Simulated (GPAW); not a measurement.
# Electron bands of BeTe

BeTe in the hexagonal space group P6₃mc; a = 3.997 Å and c = 6.587 Å. The plot shows bands computed with LDA in GPAW (a plane-wave cutoff of 600 eV). Dots are the computed points. Zero is the top of the valence band.

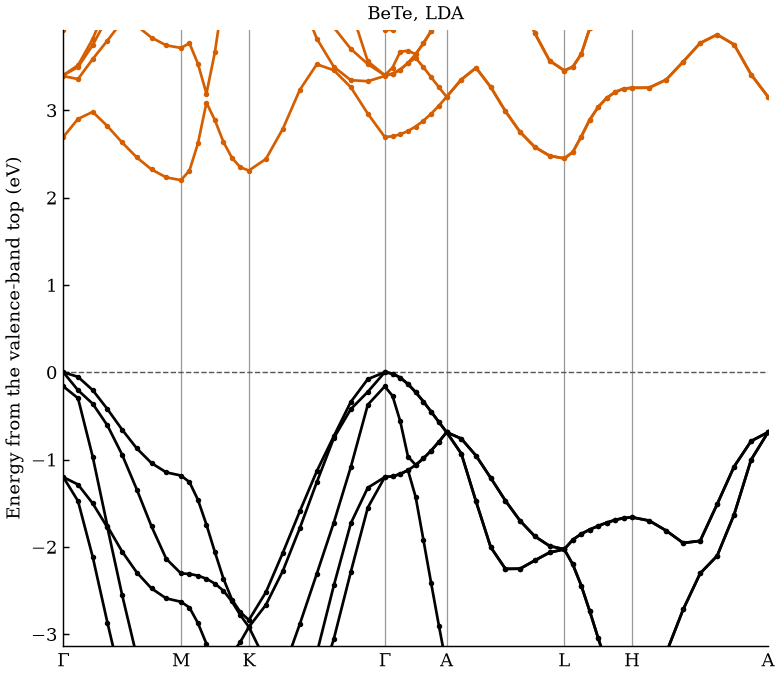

## Exercises

1. Where on the path does the valence band peak?
2. Where is the bottom of the conduction band?
3. Is the gap on this path direct, and how large is it?

## Answers

1. At Γ.
2. At M.
3. Indirect, 2.20 eV; the smallest vertical gap is 2.69 eV.

Gaps from LDA tend to fall short of measured ones, often by a third or more. No spin–orbit coupling is included, which for Te changes the bands noticeably. This is not the usual form of BeTe, which has the space group F4̄3m.

Measured cost of this study's runs, whether or not they are used above (GPAW, LDA, BeTe, 4 atoms, cutoff 600 eV), all on 4 MPI ranks of Intel Xeon Platinum 8488C (Sapphire Rapids), shared host:

| run | k-mesh | wall time |
| --- | --- | --- |
| SCF | 6×6×4 | 7 s |
| bands | – | 12 s |

Each time is that of one step. Some steps read the files of earlier runs, which need not all be listed here.
